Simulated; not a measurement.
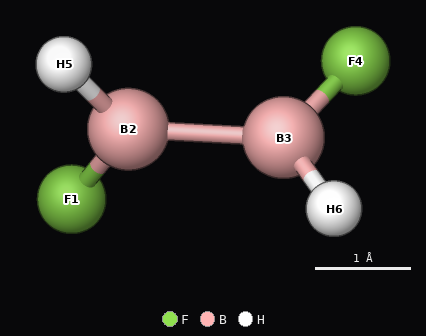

**Figure 1.** The structure (ball-and-stick view, seen on its broad side; atoms are numbered from 1 in the order of the input).

Single-point calculation, with input and output: B2H2F2 (charge +1)

B2H2F2, charge +1, multiplicity 2, computed with UKS PBE/def2-SVP.

Some settings of this run were made unusual or wrong on purpose. The geometry was changed on purpose from one at this level: PBE0-D4/def2-TZVP.

### Input
```yaml
crystal:
  periodic: [false, false, false]
  atoms:
    - {symbol: F, position_ang: [-0.916822, 0.752012, -1.382365]}
    - {symbol: B, position_ang: [-0.174065, 0.715419, -0.349465]}
    - {symbol: B, position_ang: [0.177994, -0.718923, 0.372989]}
    - {symbol: F, position_ang: [1.249590, -1.341271, 0.082696]}
    - {symbol: H, position_ang: [0.188387, 1.740408, 0.046765]}
    - {symbol: H, position_ang: [-0.484763, -1.208989, 1.185124]}
basis:
  gaussian: {orbitals: def2-SVP, final_grid: {core_spheres: 1, valence_spheres: 1, degree: 5}}
total_charge: 1
magnetization: {spin_polarized: true, initial_magnetization: 1}
hamiltonian: {xc: {name: PBE}}
```

Launch command:
```bash
dft run in.yaml --threads 2 --pin off --events-out ev --progress --plain --max-ram 4352MiB
```

### The program's output
```
Functional definition: PBE
  name "PBE"
  cite "Perdew, Burke & Ernzerhof, Phys. Rev. Lett. 77, 3865 (1996) doi:10.1103/PhysRevLett.77.3865"
  parent pbe
  parameter kappa = 0.804
  parameter beta = 0.06672455060314922
  exchange = pbe_x(kappa = kappa, mu = beta*pi^2/3)
  correlation = pbe_c(beta = beta)
720 factors; their error is unknown
mean field evaluation 1: about -6788.9088 eV, gradient 5.2e1 eV
mean field evaluation 2: about -6732.3144 eV, gradient 1.4e2 eV
mean field evaluation 4: about -6797.1167 eV, gradient 5.1e0 eV
mean field evaluation 8: about -6774.4891 eV, gradient 3.3e1 eV
mean field evaluation 16: about -6777.8050 eV, gradient 1.0e-1 eV
mean field evaluation 32: about -6777.8049 eV, gradient 3.0e-3 eV
mean field -6777.80489853 eV, -249.0797358598 hartree, gradient 3.4e-5 eV, S^2 0.752244; 0 other end points of the search recorded, 0 dependent functions left out
reference -6777.80500852 eV, -249.0797399020 hartree; 15, 14 occupied and 51, 52 virtual orbitals, 720 factors
Total energy: -6777.80500852 eV, -249.0797399020 hartree
```

### What the run reported

- outcome: converged
- total energy: −6777.8050 eV
- ⟨S²⟩: 0.752
- SCF solution under orbital rotations: stable
- hardware: 2 threads of Arm Neoverse V2, 23 GiB of memory available, shared host
- peak memory: 0.09 GiB

This input holds a deliberate fault: grid. The program still converged; that alone doesn't make its numbers results for the intended system.

The run behind this (6 atoms in its input) took 0.5 s of wall time on 2 threads of Arm Neoverse V2. The machine was shared with other jobs. The program was a development build.
